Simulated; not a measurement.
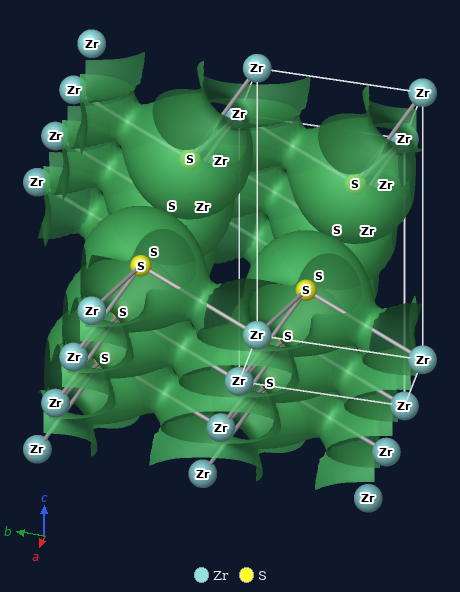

ZrS2. Isosurface of the valence charge density (pseudo) at 0.3 e/Å³ (green), seen at an oblique angle. Sticks mark near contacts.

Space group P-1; changed on purpose from its base cell (engineering shear strain xy -0.1400, normal strain along z -0.0733); not relaxed (largest force 1.7 eV/Å); computed pressure about 11 GPa in this cell; PAW files of the earlier set (soft_1).

The calculation used DFT LDA, scalar-relativistic, plane waves, PAW.

```
Zr S
1.0
    -1.57991   -2.98818    0.00000
     3.59578   -0.25170    0.00000
     0.00000    0.00000    5.23501
Zr S
1 2
Direct
  0.00000 0.00000 0.00000
  0.33333 0.66667 0.25701
  0.66667 0.33333 0.74299
```

What does this surface tell about the bonding?

Answer. At this value the density is joined into sheets; it holds about 80 % of the electrons treated as valence (semicore included). It bridges the shortest Zr–S (2.37 Å), Zr–S (2.48 Å) and Zr–S (2.58 Å) contacts, where the density stays above the isovalue. On the grid the lowest density along these lines, outside the cores, is 0.61 e/Å³ (Zr–S, 2.37 Å), 0.5 e/Å³ (Zr–S, 2.48 Å) and 0.4 e/Å³ (Zr–S, 2.58 Å).

Timing: the LDA single point behind this (3 atoms in its input) took 52 s on one thread of Arm Neoverse N1, with a peak memory of 0.55 GiB. The command was `dft run input.yaml --threads 1 --pin off --max-ram 2048MiB --backend cpu --events-out ev --progress --plain --runs-dir out`. The host was shared, so the time is rough. The program was a development build.
